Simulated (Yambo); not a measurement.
System: diamond-type Ge, space group Fd-3m (No. 227), 2 atoms in the primitive cell, cell squeezed; cubic a = 5.422 Å. Starting point: PBE, PseudoDojo 0.4.1 SR PBE standard, no spin polarisation, no spin-orbit coupling, 4×4×4 k mesh, 1061 eV cutoff, fixed occupations (Yambo 5.3.0). Many-body step: G0W0 with frequency dependence of W plasmon pole, bands in the response 164, bands in the self-energy 164, cutoff of the response matrix 6 Ry and cutoff of exchange and Vxc 78 Ry.

In PBE the smallest gap over these k points is 0.55 eV, with direct gaps of 1.26 eV at Γ and 4.11 eV at X.

> What does G0W0 give?

Over the k points that were corrected, the smallest gap goes from 0.55 eV in PBE (Γ to X) to 1.55 eV in G0W0 (Γ to X), a change of +1.00 eV (+183 %). Counted from the valence top, the lowest empty level moves by +0.81 eV at Γ and +1.00 eV at X: a spread of 0.19 eV on a mean of 0.90 eV, so one scissor shift describes this level only roughly. Only two empty levels a point were corrected, so a higher one could drop under them. The top filled level also moves against the valence top, by −0.22 eV at X. The quasiparticle weight (renormalisation factor) lies between 0.79 and 0.82 for the top filled and first empty levels.

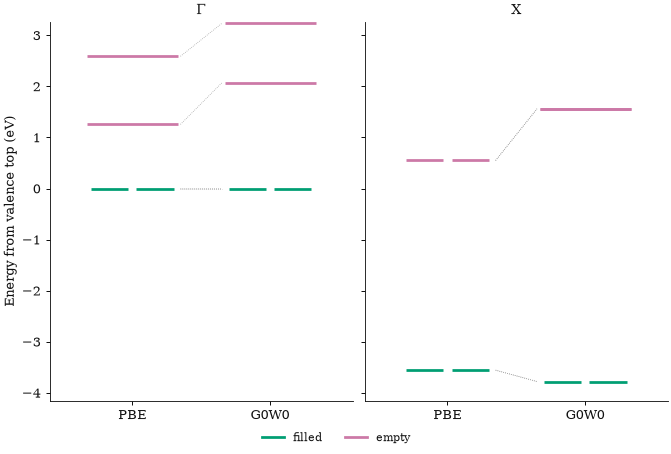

Levels at Γ and X in PBE and in G0W0, each set counted from its own valence top. Only the states that were corrected are drawn, so degenerate partners can be missing.

| k point | PBE direct gap (eV) | G0W0 direct gap (eV) |
| --- | --- | --- |
| Γ | 1.26 | 2.07 |
| X | 4.11 | 5.33 |

The k mesh is coarse (spacing up to 0.50 Å⁻¹), so the values aren't converged. The potentials hold a filled d shell without the s and p states of that shell, which can shift GW gaps by tenths of an eV, either way. This k mesh misses the band edges, so its gaps are larger than the crystal's. Spin-orbit coupling is left out, which matters for Ge. Bands, cutoffs and mesh are finite, so these values aren't at the basis limit.

Timing: the Yambo run behind this (2 atoms in its input) needed 6.2 min (wall time) on one thread of Intel Xeon Platinum 8124M (Skylake/Cascade Lake). The host was shared with other jobs, which can slow a run. The ground-state run before it isn't counted.
